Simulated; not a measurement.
BiTeBr: geometry relaxation (part 1 of 2)

System: BiTeBr (slab, 6 atoms in the cell).
Method: DFT PBE+D3(BJ), scalar-relativistic, plane waves, PAW, no spin polarisation.

The structure derives from a Materials Project entry. The input holds or restrains some coordinates. Forces given for the steps count only the free coordinates.

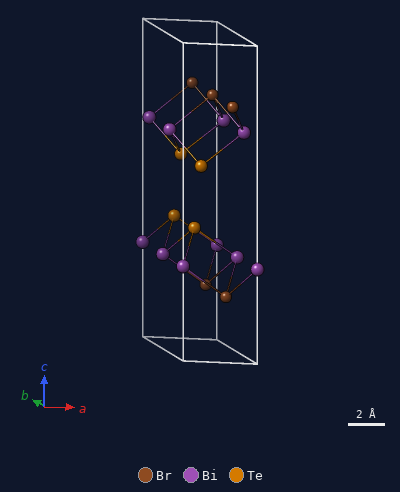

Figure 1. The starting structure (ball-and-stick view of the 1 × 2 repeat of the cell, with the vacuum cut short, seen slightly off an axis). An atom can appear more than once, as a periodic image. Near neighbours in the periodic cell (some may lie outside the picture): Br has 3 Bi at 3.08 Å; Bi has 3 Br at 3.08 Å and 3 Te at 3.04 Å; Te has 3 Bi at 3.04 Å.

## Input file
```yaml
crystal:
  lattice:
    - [4.2723399201, 0.0, 0.0]
    - [-2.1361699601, 3.6999549044, 0.0]
    - [0.0, 0.0, 24.7172374305]
  atoms:
    - { symbol: Br, position: [0.6666666667, 0.3333333333, 0.1820591809] }
    - { symbol: Bi, position: [0.0, 0.0, 0.2563520709] }
    - { symbol: Te, position: [0.3333333333, 0.6666666667, 0.3281337794] }
    - { symbol: Br, position: [0.6666666667, 1.0, 0.6241264446] }
    - { symbol: Bi, position: [0.0, 0.6666666667, 0.5498309232] }
    - { symbol: Te, position: [0.3333333333, 1.3333333333, 0.4780485005] }
basis:
  ecutwfc: 420
kpoints:
  mp_grid: { grid: [6, 6, 1] }
hamiltonian:
  xc: pbe
  dispersion: d3bj
scf:
  occupations: { method: gaussian, width: 0.05 }
output:
  forces: true
  eigenvalues: true
  write_density: true
  write_potential: true
  elf: true
  volumetric_format: npy
relax:
  adjacent_minimum: "off"
  f_tol: 0.003
  max_steps: 20
  constraints: [{ site: 0 }, { sites: [1, 2, 3, 4, 5], fix: xy }]
efield:
  axis: 3
  dipole_correction: true
  ramp_width: 0.04
```

Launched with:
```bash
dft run input.yaml --threads 1 --pin off --max-ram 3072MiB --backend cpu --events-out ev --progress --plain --runs-dir out
```

## Output
```
Engine: dft, x86_64-unknown-linux-gnu
Pseudopotentials: kind: paw
Pseudopotential: Br, paw, valence charge 7, recommended cutoff 420 eV (normal), Br.paw
Pseudopotential: Bi, paw, valence charge 15, recommended cutoff 420 eV (normal), Bi.paw
Pseudopotential: Te, paw, valence charge 16, recommended cutoff 420 eV (normal), Te.paw
Functional definition: PBE
  parameter kappa = 0.804
  parameter beta = 0.06672455060314922
  exchange = pbe_x(kappa = kappa, mu = beta*pi^2/3)
  correlation = pbe_c(beta = beta)
Crystal: 6 atoms, lattice volume = 390.717 Å³
Basis set: ecut = 420 eV, 7613 PW (Γ), exchange–correlation on 60×60×360 points (8 copies of the dense FFT grid, shifted against one another)
Bands: 46, of which v1, the nominal top of the filled ones, is band 38 counted from 1 (37 counted from 0)
Symmetry: 1 space group operations
k-points: 20 of 36 (time reversal used)
Non-local potential: Br, projectors of the file, l = 0: 2, l = 1: 2, l = 2: 2
Non-local potential: Bi, projectors of the file, l = 0: 2, l = 1: 2, l = 2: 2, l = 3: 2
Non-local potential: Te, projectors of the file, l = 0: 2, l = 1: 2, l = 2: 2, l = 3: 2
PAW form: soft (Blöchl's): semilocal exchange-correlation on the pseudo side does not see the compensation charge
PAW one-centre angular grid: Br, 110 points (default); XC on 64 Gauss nodes
PAW one-centre angular grid: Bi, 590 points (default); XC on 64 Gauss nodes
PAW one-centre angular grid: Te, 590 points (default); XC on 64 Gauss nodes
Initial density: superposition of atomic densities (neutral atoms: chi_scale 0, normalization atom), corrected by the library's trained network
Initial wavefunctions: pseudopotential atomic-orbital guess
Functional: x = pbe(κ = 0.804, μ = 0.2195149727645171), c = pbe(β = 0.06672455060314922)
SCF iter   1: F=—  HF=-44324.082303 eV  |F-HF|=—  |Δ(HF+E_count)|=         —  Δρ=1.50e-3  dr2=1.45e-1  ethr=1.77e-3  p=-0.000 e·Å  D=-4.90e-6 V/Å  ΔV_dip=0.00 eV  dr2_dipole=8.16e-11  V_vac-E_F(+/−)=5.78/5.78 eV  ⟨swp⟩=12.1  Hψ=4823  notcnv=0
efield: sawtooth ramp at fractional position 0.8831 (placed from the atoms, in the widest stretch of the axis that holds none; the zero of the levels goes with the place), width 0.0400; the density the first Hamiltonian is built on has a dipole p = -0.000 e·Å; the dipole correction subtracts the counter field D = -4.90e-6 V/Å, which shifts the + side's vacuum level by +0.00 eV against the − side's; the planar-averaged density in the ramp window peaks in size at 3.1e-5 e/Å³
preconditioner: auto → Resta (q_TF=auto, 2.077 Å⁻¹)  ε∞=2.7  [insulator: Δε(μ)=1.477 eV  Ē_g=8.757 eV  σ=0.050 eV  W_gap=1.00  n_scr=70 (ndim 8)  ℏωp=11.3 eV  f_vac=0.453  D(μ)=0.00/eV (n_scr^D=0)  ε∞_Penn≈2.7  vacuum switching on, ρ_ref=5.6e-3 e/Å³]
SCF iter   2: F=—  HF=-44324.096707 eV  |F-HF|=—  |Δ(HF+E_count)|=   1.44e-2  Δρ=2.48e-3  dr2=2.56e-1  ethr=1.91e-4  p=-0.000 e·Å  D=-7.14e-6 V/Å  ΔV_dip=0.00 eV  dr2_dipole=1.63e-10  V_vac-E_F(+/−)=5.45/5.45 eV  ⟨swp⟩=3.0  Hψ=1436  notcnv=0  defer=40
SCF iter   3: F=—  HF=-44324.075549 eV  |F-HF|=—  |Δ(HF+E_count)|=   2.12e-2  Δρ=9.54e-4  dr2=1.80e-2  ethr=1.91e-4  p=-0.000 e·Å  D=-6.49e-6 V/Å  ΔV_dip=0.00 eV  dr2_dipole=8.44e-11  V_vac-E_F(+/−)=5.57/5.57 eV  ⟨swp⟩=2.4  Hψ=1022  notcnv=0  defer=40
SCF iter   4: F=—  HF=-44324.075095 eV  |F-HF|=—  |Δ(HF+E_count)|=   4.54e-4  Δρ=2.86e-4  dr2=1.34e-3  ethr=2.36e-5  p=-0.000 e·Å  D=-3.10e-6 V/Å  ΔV_dip=0.00 eV  dr2_dipole=6.85e-9  V_vac-E_F(+/−)=5.56/5.56 eV  ⟨swp⟩=2.0  Hψ=1164  notcnv=0  defer=40
SCF iter   5: F=—  HF=-44324.074965 eV  |F-HF|=—  |Δ(HF+E_count)|=   1.30e-4  Δρ=1.41e-4  dr2=2.53e-4  ethr=1.76e-6  p=-0.000 e·Å  D=-1.61e-5 V/Å  ΔV_dip=0.00 eV  dr2_dipole=1.23e-8  V_vac-E_F(+/−)=5.55/5.55 eV  ⟨swp⟩=2.0  Hψ=1084  notcnv=0  defer=40
SCF iter   6: F=—  HF=-44324.074939 eV  |F-HF|=—  |Δ(HF+E_count)|=   2.54e-5  Δρ=3.44e-5  dr2=1.59e-5  ethr=3.32e-7  p=0.000 e·Å  D=3.46e-5 V/Å  ΔV_dip=-0.00 eV  dr2_dipole=3.06e-7  V_vac-E_F(+/−)=5.55/5.55 eV  ⟨swp⟩=2.5  Hψ=1549  notcnv=0  defer=40
SCF iter   7: F=—  HF=-44324.074699 eV  |F-HF|=—  |Δ(HF+E_count)|=   2.40e-4  Δρ=1.24e-5  dr2=3.49e-6  ethr=2.10e-8  p=-0.000 e·Å  D=-1.08e-4 V/Å  ΔV_dip=0.00 eV  dr2_dipole=1.91e-6  V_vac-E_F(+/−)=5.55/5.55 eV  ⟨swp⟩=2.6  Hψ=1501  notcnv=0  defer=40
SCF iter   8: F=—  HF=-44324.074700 eV  |F-HF|=—  |Δ(HF+E_count)|=   9.16e-7  Δρ=1.54e-5  dr2=8.54e-6  ethr=4.59e-9  p=0.000 e·Å  D=1.63e-4 V/Å  ΔV_dip=-0.00 eV  dr2_dipole=5.25e-6  V_vac-E_F(+/−)=5.54/5.55 eV  ⟨swp⟩=2.2  Hψ=1211  notcnv=0  defer=40  recentre
SCF iter   9: F=-44324.074699 eV  HF=-44324.074699 eV  |F-HF|=5.89e-10  |Δ(HF+E_count)|=   1.03e-6  Δρ=3.16e-6  dr2=7.15e-8  ethr=2.96e-10  p=-0.000 e·Å  D=-1.24e-5 V/Å  ΔV_dip=0.00 eV  dr2_dipole=7.19e-9  V_vac-E_F(+/−)=5.55/5.55 eV  ⟨swp⟩=17.6  Hψ=8077  notcnv=0
SCF 1 converged in 9 iterations: F = -44324.074699 eV  dr2 = 7.15e-8
  greatest PAW one-centre occupation: 0.998 electrons in one spin orbital (limit 2), on the Te atom at site 2 (counted from 0), in its partial waves of l = 2
relax step   1: F+E_penalty+E_count = -44324.07469912 eV  Δ(F+E_penalty+E_count) = +0.000e0 eV  max|allowed force component| = 5.167e-2 eV/Å  Δτ_max = 0.0000 Å  (9 SCF iters, dr2 threshold 2.25e-7 eV, accepted)
Initial density: handed on by an earlier stage of this run
Initial wavefunctions: those handed on with the density
iter 1 solved again at ethr=5.24e-5 eV; its pass at ethr=3.10e-3 eV (dr2=3.98e-2 eV) is discarded
SCF iter   1: F=—  HF=-44324.081699 eV  |F-HF|=—  |Δ(HF+E_count)|=         —  Δρ=3.36e-3  dr2=3.86e-2  ethr=5.24e-5  p=-0.000 e·Å  D=-1.09e-5 V/Å  ΔV_dip=0.00 eV  dr2_dipole=7.64e-7  V_vac-E_F(+/−)=5.47/5.47 eV  ⟨swp⟩=1.8  Hψ=3884  notcnv=0  defer=40
efield: sawtooth ramp at fractional position 0.8831 (handed on by an earlier solve), width 0.0400; the density the first Hamiltonian is built on has a dipole p = -0.000 e·Å; the dipole correction subtracts the counter field D = -1.09e-5 V/Å, which shifts the + side's vacuum level by +0.00 eV against the − side's; the planar-averaged density in the ramp window peaks in size at 2.0e-6 e/Å³
preconditioner: auto → Resta (q_TF=auto, 2.077 Å⁻¹)  ε∞=2.7  [insulator: Δε(μ)=1.317 eV  Ē_g=8.770 eV  σ=0.050 eV  W_gap=1.00  n_scr=70 (ndim 8)  ℏωp=11.3 eV  f_vac=0.455  D(μ)=0.00/eV (n_scr^D=0)  ε∞_Penn≈2.7  vacuum switching on, ρ_ref=5.6e-3 e/Å³]
SCF iter   2: F=—  HF=-44324.081909 eV  |F-HF|=—  |Δ(HF+E_count)|=   2.10e-4  Δρ=2.09e-3  dr2=2.05e-2  ethr=5.08e-5  p=0.000 e·Å  D=6.57e-5 V/Å  ΔV_dip=-0.00 eV  dr2_dipole=2.52e-4  V_vac-E_F(+/−)=5.52/5.52 eV  ⟨swp⟩=2.0  Hψ=1005  notcnv=0  defer=40
SCF iter   3: F=—  HF=-44324.085995 eV  |F-HF|=—  |Δ(HF+E_count)|=   4.09e-3  Δρ=9.77e-4  dr2=4.06e-2  ethr=2.70e-5  p=0.009 e·Å  D=3.97e-3 V/Å  ΔV_dip=-0.10 eV  dr2_dipole=1.30e-3  V_vac-E_F(+/−)=5.38/5.48 eV  ⟨swp⟩=2.0  Hψ=1217  notcnv=0  defer=40
SCF iter   4: F=—  HF=-44324.083085 eV  |F-HF|=—  |Δ(HF+E_count)|=   2.91e-3  Δρ=2.20e-4  dr2=2.76e-4  ethr=2.70e-5  p=0.001 e·Å  D=6.20e-4 V/Å  ΔV_dip=-0.02 eV  dr2_dipole=8.99e-5  V_vac-E_F(+/−)=5.48/5.50 eV  ⟨swp⟩=1.9  Hψ=1030  notcnv=0  defer=40
SCF iter   5: F=—  HF=-44324.083273 eV  |F-HF|=—  |Δ(HF+E_count)|=   1.87e-4  Δρ=1.64e-4  dr2=9.16e-4  ethr=3.63e-7  p=0.006 e·Å  D=2.80e-3 V/Å  ΔV_dip=-0.07 eV  dr2_dipole=5.05e-4  V_vac-E_F(+/−)=5.46/5.53 eV  ⟨swp⟩=2.1  Hψ=1351  notcnv=0  defer=40
SCF iter   6: F=—  HF=-44324.083180 eV  |F-HF|=—  |Δ(HF+E_count)|=   9.27e-5  Δρ=4.33e-5  dr2=1.40e-5  ethr=3.63e-7  p=0.002 e·Å  D=1.08e-3 V/Å  ΔV_dip=-0.03 eV  dr2_dipole=4.48e-6  V_vac-E_F(+/−)=5.48/5.50 eV  ⟨swp⟩=1.9  Hψ=1055  notcnv=0  defer=40
SCF iter   7: F=—  HF=-44324.082950 eV  |F-HF|=—  |Δ(HF+E_count)|=   2.30e-4  Δρ=1.26e-5  dr2=9.13e-7  ethr=1.84e-8  p=0.003 e·Å  D=1.22e-3 V/Å  ΔV_dip=-0.03 eV  dr2_dipole=5.66e-8  V_vac-E_F(+/−)=5.47/5.51 eV  ⟨swp⟩=2.0  Hψ=1130  notcnv=0  defer=40
SCF iter   8: F=-44324.082950 eV  HF=-44324.082950 eV  |F-HF|=1.65e-8  |Δ(HF+E_count)|=   5.87e-7  Δρ=3.48e-6  dr2=1.04e-7  ethr=2.20e-10  p=0.003 e·Å  D=1.26e-3 V/Å  ΔV_dip=-0.03 eV  dr2_dipole=1.45e-9  V_vac-E_F(+/−)=5.47/5.51 eV  ⟨swp⟩=19.1  Hψ=8167  notcnv=0
SCF 2 converged in 8 iterations: F = -44324.082950 eV  dr2 = 1.04e-7
  greatest PAW one-centre occupation: 0.998 electrons in one spin orbital (limit 2), on the Te atom at site 5 (counted from 0), in its partial waves of l = 2
relax step   2: F+E_penalty+E_count = -44324.08295016 eV  Δ(F+E_penalty+E_count) = -8.251e-3 eV  max|allowed force component| = 1.037e-1 eV/Å  Δτ_max = 0.1949 Å  (8 SCF iters, dr2 threshold 1.67e-7 eV, accepted)
SCF iter   1: F=—  HF=-44324.085444 eV  |F-HF|=—  |Δ(HF+E_count)|=         —  Δρ=7.11e-4  dr2=2.41e-3  ethr=2.30e-5  p=0.003 e·Å  D=1.26e-3 V/Å  ΔV_dip=-0.03 eV  dr2_dipole=2.11e-4  V_vac-E_F(+/−)=5.48/5.51 eV  ⟨swp⟩=4.0  Hψ=2421  notcnv=0  defer=40
efield: sawtooth ramp at fractional position 0.8831 (handed on by an earlier solve), width 0.0400; the density the first Hamiltonian is built on has a dipole p = 0.003 e·Å; the dipole correction subtracts the counter field D = 1.26e-3 V/Å, which shifts the + side's vacuum level by -0.03 eV against the − side's; the planar-averaged density in the ramp window peaks in size at 1.6e-6 e/Å³
preconditioner: auto → Resta (q_TF=auto, 2.077 Å⁻¹)  ε∞=2.6  [insulator: Δε(μ)=1.307 eV  Ē_g=8.787 eV  σ=0.050 eV  W_gap=1.00  n_scr=70 (ndim 8)  ℏωp=11.3 eV  f_vac=0.457  D(μ)=0.00/eV (n_scr^D=0)  ε∞_Penn≈2.6  vacuum switching on, ρ_ref=5.6e-3 e/Å³]
SCF iter   2: F=—  HF=-44324.085448 eV  |F-HF|=—  |Δ(HF+E_count)|=   3.50e-6  Δρ=4.87e-4  dr2=1.92e-3  ethr=3.17e-6  p=-0.003 e·Å  D=-1.40e-3 V/Å  ΔV_dip=0.03 eV  dr2_dipole=5.74e-4  V_vac-E_F(+/−)=5.49/5.46 eV  ⟨swp⟩=1.6  Hψ=1211  notcnv=0  defer=40
SCF iter   3: F=—  HF=-44324.085523 eV  |F-HF|=—  |Δ(HF+E_count)|=   7.53e-5  Δρ=2.72e-4  dr2=1.86e-3  ethr=2.53e-6  p=0.005 e·Å  D=2.37e-3 V/Å  ΔV_dip=-0.06 eV  dr2_dipole=8.48e-4  V_vac-E_F(+/−)=5.46/5.52 eV  ⟨swp⟩=2.0  Hψ=1049  notcnv=0  defer=40
SCF iter   4: F=—  HF=-44324.085353 eV  |F-HF|=—  |Δ(HF+E_count)|=   1.70e-4  Δρ=8.08e-5  dr2=4.82e-5  ethr=2.45e-6  p=0.000 e·Å  D=7.84e-5 V/Å  ΔV_dip=-0.00 eV  dr2_dipole=4.91e-6  V_vac-E_F(+/−)=5.48/5.48 eV  ⟨swp⟩=1.6  Hψ=892  notcnv=0  defer=40
SCF iter   5: F=—  HF=-44324.085131 eV  |F-HF|=—  |Δ(HF+E_count)|=   2.21e-4  Δρ=3.88e-5  dr2=4.95e-5  ethr=6.34e-8  p=0.001 e·Å  D=3.53e-4 V/Å  ΔV_dip=-0.01 eV  dr2_dipole=4.38e-6  V_vac-E_F(+/−)=5.47/5.48 eV  ⟨swp⟩=2.0  Hψ=1148  notcnv=0  defer=40
SCF iter   6: F=—  HF=-44324.085128 eV  |F-HF|=—  |Δ(HF+E_count)|=   2.87e-6  Δρ=1.74e-5  dr2=8.02e-7  ethr=6.34e-8  p=0.000 e·Å  D=1.71e-4 V/Å  ΔV_dip=-0.00 eV  dr2_dipole=6.85e-8  V_vac-E_F(+/−)=5.48/5.48 eV  ⟨swp⟩=1.8  Hψ=906  notcnv=0  defer=40
SCF iter   7: F=-44324.085129 eV  HF=-44324.085129 eV  |F-HF|=2.65e-8  |Δ(HF+E_count)|=   7.18e-7  Δρ=3.27e-6  dr2=9.58e-8  ethr=8.84e-10  p=0.000 e·Å  D=2.10e-4 V/Å  ΔV_dip=-0.01 eV  dr2_dipole=2.99e-9  V_vac-E_F(+/−)=5.48/5.48 eV  ⟨swp⟩=19.3  Hψ=8152  notcnv=0
SCF 3 converged in 7 iterations: F = -44324.085129 eV  dr2 = 9.58e-8
relax step   3: F+E_penalty+E_count = -44324.08512908 eV  Δ(F+E_penalty+E_count) = -2.179e-3 eV  max|allowed force component| = 1.518e-2 eV/Å  Δτ_max = 0.0404 Å  (7 SCF iters, dr2 threshold 6.72e-7 eV, accepted)
SCF iter   1: F=—  HF=-44324.085438 eV  |F-HF|=—  |Δ(HF+E_count)|=         —  Δρ=1.10e-4  dr2=2.29e-4  ethr=6.47e-7  p=0.000 e·Å  D=2.09e-4 V/Å  ΔV_dip=-0.01 eV  dr2_dipole=2.35e-6  V_vac-E_F(+/−)=5.48/5.48 eV  ⟨swp⟩=3.0  Hψ=2147  notcnv=0  defer=40
efield: sawtooth ramp at fractional position 0.8831 (handed on by an earlier solve), width 0.0400; the density the first Hamiltonian is built on has a dipole p = 0.000 e·Å; the dipole correction subtracts the counter field D = 2.09e-4 V/Å, which shifts the + side's vacuum level by -0.01 eV against the − side's; the planar-averaged density in the ramp window peaks in size at 1.3e-6 e/Å³
preconditioner: auto → Resta (q_TF=auto, 2.077 Å⁻¹)  ε∞=2.6  [insulator: Δε(μ)=1.296 eV  Ē_g=8.791 eV  σ=0.050 eV  W_gap=1.00  n_scr=70 (ndim 8)  ℏωp=11.3 eV  f_vac=0.457  D(μ)=0.00/eV (n_scr^D=0)  ε∞_Penn≈2.6  vacuum switching on, ρ_ref=5.6e-3 e/Å³]
SCF iter   2: F=—  HF=-44324.085455 eV  |F-HF|=—  |Δ(HF+E_count)|=   1.68e-5  Δρ=1.21e-4  dr2=3.38e-4  ethr=3.02e-7  p=-0.000 e·Å  D=-6.91e-5 V/Å  ΔV_dip=0.00 eV  dr2_dipole=7.22e-6  V_vac-E_F(+/−)=5.49/5.49 eV  ⟨swp⟩=1.2  Hψ=1096  notcnv=0  defer=40
SCF iter   3: F=—  HF=-44324.085425 eV  |F-HF|=—  |Δ(HF+E_count)|=   2.98e-5  Δρ=5.76e-5  dr2=1.63e-5  ethr=3.02e-7  p=0.000 e·Å  D=1.60e-4 V/Å  ΔV_dip=-0.00 eV  dr2_dipole=2.70e-7  V_vac-E_F(+/−)=5.48/5.48 eV  ⟨swp⟩=1.9  Hψ=950  notcnv=0  defer=40
SCF iter   4: F=—  HF=-44324.085431 eV  |F-HF|=—  |Δ(HF+E_count)|=   6.39e-6  Δρ=1.55e-5  dr2=4.56e-6  ethr=2.15e-8  p=0.000 e·Å  D=1.92e-5 V/Å  ΔV_dip=-0.00 eV  dr2_dipole=2.13e-6  V_vac-E_F(+/−)=5.48/5.48 eV  ⟨swp⟩=2.0  Hψ=1155  notcnv=0  defer=40
SCF iter   5: F=—  HF=-44324.085191 eV  |F-HF|=—  |Δ(HF+E_count)|=   2.40e-4  Δρ=6.94e-6  dr2=6.03e-7  ethr=6.01e-9  p=0.000 e·Å  D=1.66e-4 V/Å  ΔV_dip=-0.00 eV  dr2_dipole=3.38e-7  V_vac-E_F(+/−)=5.48/5.49 eV  ⟨swp⟩=1.9  Hψ=986  notcnv=0  defer=40
SCF iter   6: F=—  HF=-44324.085191 eV  |F-HF|=—  |Δ(HF+E_count)|=   1.82e-8  Δρ=3.37e-6  dr2=4.71e-8  ethr=7.93e-10  p=0.000 e·Å  D=1.27e-4 V/Å  ΔV_dip=-0.00 eV  dr2_dipole=7.81e-9  V_vac-E_F(+/−)=5.48/5.48 eV  ⟨swp⟩=1.7  Hψ=905  notcnv=0  defer=40
SCF iter   7: F=-44324.085191 eV  HF=-44324.085191 eV  |F-HF|=3.01e-9  |Δ(HF+E_count)|=   3.10e-8  Δρ=9.25e-7  dr2=3.36e-9  ethr=1.89e-11  p=0.000 e·Å  D=1.22e-4 V/Å  ΔV_dip=-0.00 eV  dr2_dipole=2.60e-11  V_vac-E_F(+/−)=5.48/5.48 eV  ⟨swp⟩=16.9  Hψ=6853  notcnv=0
SCF 4 converged in 7 iterations: F = -44324.085191 eV  dr2 = 3.36e-9
relax step   4: F+E_penalty+E_count = -44324.08519119 eV  Δ(F+E_penalty+E_count) = -6.210e-5 eV  max|allowed force component| = 1.050e-2 eV/Å  Δτ_max = 0.0071 Å  (7 SCF iters, accepted)
SCF iter   1: F=—  HF=-44324.085482 eV  |F-HF|=—  |Δ(HF+E_count)|=         —  Δρ=4.32e-4  dr2=6.33e-4  ethr=5.52e-5  p=0.000 e·Å  D=1.21e-4 V/Å  ΔV_dip=-0.00 eV  dr2_dipole=9.95e-6  V_vac-E_F(+/−)=5.48/5.48 eV  ⟨swp⟩=3.0  Hψ=1818  notcnv=0  defer=40
efield: sawtooth ramp at fractional position 0.8831 (handed on by an earlier solve), width 0.0400; the density the first Hamiltonian is built on has a dipole p = 0.000 e·Å; the dipole correction subtracts the counter field D = 1.21e-4 V/Å, which shifts the + side's vacuum level by -0.00 eV against the − side's; the planar-averaged density in the ramp window peaks in size at 5.2e-7 e/Å³
preconditioner: auto → Resta (q_TF=auto, 2.077 Å⁻¹)  ε∞=2.6  [insulator: Δε(μ)=1.281 eV  Ē_g=8.797 eV  σ=0.050 eV  W_gap=1.00  n_scr=70 (ndim 8)  ℏωp=11.3 eV  f_vac=0.457  D(μ)=0.00/eV (n_scr^D=0)  ε∞_Penn≈2.6  vacuum switching on, ρ_ref=5.6e-3 e/Å³]
SCF iter   2: F=—  HF=-44324.085518 eV  |F-HF|=—  |Δ(HF+E_count)|=   3.56e-5  Δρ=2.56e-4  dr2=2.55e-4  ethr=8.33e-7  p=-0.001 e·Å  D=-4.32e-4 V/Å  ΔV_dip=0.01 eV  dr2_dipole=4.14e-5  V_vac-E_F(+/−)=5.48/5.46 eV  ⟨swp⟩=2.0  Hψ=1387  notcnv=0  defer=40
SCF iter   3: F=—  HF=-44324.085599 eV  |F-HF|=—  |Δ(HF+E_count)|=   8.15e-5  Δρ=1.39e-4  dr2=5.75e-4  ethr=3.35e-7  p=0.003 e·Å  D=1.19e-3 V/Å  ΔV_dip=-0.03 eV  dr2_dipole=2.63e-4  V_vac-E_F(+/−)=5.46/5.49 eV  ⟨swp⟩=2.0  Hψ=1080  notcnv=0  defer=40  recentre
SCF iter   4: F=—  HF=-44324.085545 eV  |F-HF|=—  |Δ(HF+E_count)|=   5.44e-5  Δρ=5.05e-5  dr2=1.31e-5  ethr=3.35e-7  p=-0.000 e·Å  D=-9.96e-5 V/Å  ΔV_dip=0.00 eV  dr2_dipole=2.80e-6  V_vac-E_F(+/−)=5.47/5.47 eV  ⟨swp⟩=1.9  Hψ=999  notcnv=0  defer=40
SCF iter   5: F=—  HF=-44324.085545 eV  |F-HF|=—  |Δ(HF+E_count)|=   1.88e-7  Δρ=1.77e-5  dr2=1.17e-5  ethr=1.73e-8  p=0.000 e·Å  D=7.95e-5 V/Å  ΔV_dip=-0.00 eV  dr2_dipole=9.09e-7  V_vac-E_F(+/−)=5.47/5.47 eV  ⟨swp⟩=2.0  Hψ=1198  notcnv=0  defer=40
SCF iter   6: F=—  HF=-44324.085553 eV  |F-HF|=—  |Δ(HF+E_count)|=   8.63e-6  Δρ=9.81e-6  dr2=2.08e-7  ethr=1.54e-8  p=0.000 e·Å  D=3.29e-6 V/Å  ΔV_dip=-0.00 eV  dr2_dipole=5.81e-9  V_vac-E_F(+/−)=5.47/5.47 eV  ⟨swp⟩=1.4  Hψ=889  notcnv=0  defer=40
SCF iter   7: F=—  HF=-44324.085311 eV  |F-HF|=—  |Δ(HF+E_count)|=   2.42e-4  Δρ=2.08e-6  dr2=2.34e-8  ethr=2.74e-10  p=0.000 e·Å  D=1.29e-5 V/Å  ΔV_dip=-0.00 eV  dr2_dipole=1.36e-10  V_vac-E_F(+/−)=5.47/5.47 eV  ⟨swp⟩=2.0  Hψ=1240  notcnv=0  defer=40
SCF iter   8: F=-44324.085311 eV  HF=-44324.085311 eV  |F-HF|=1.54e-9  |Δ(HF+E_count)|=   1.47e-8  Δρ=5.76e-7  dr2=1.55e-9  ethr=1.18e-11  p=0.000 e·Å  D=1.40e-5 V/Å  ΔV_dip=-0.00 eV  dr2_dipole=1.54e-11  V_vac-E_F(+/−)=5.47/5.47 eV  ⟨swp⟩=17.6  Hψ=6903  notcnv=0
SCF 5 converged in 8 iterations: F = -44324.085311 eV  dr2 = 1.55e-9
relax step   5: F+E_penalty+E_count = -44324.08531090 eV  Δ(F+E_penalty+E_count) = -1.197e-4 eV  max|allowed force component| = 6.742e-4 eV/Å  Δτ_max = 0.0257 Å  (8 SCF iters, accepted)
```

Timing: the PBE+D3(BJ) relaxation behind this (6 atoms in its input) needed 2.7 min (wall time) on one thread of Intel Xeon Platinum 8175M (Skylake/Cascade Lake), with a peak memory of 0.75 GiB. The host was shared, and the program was a development build.
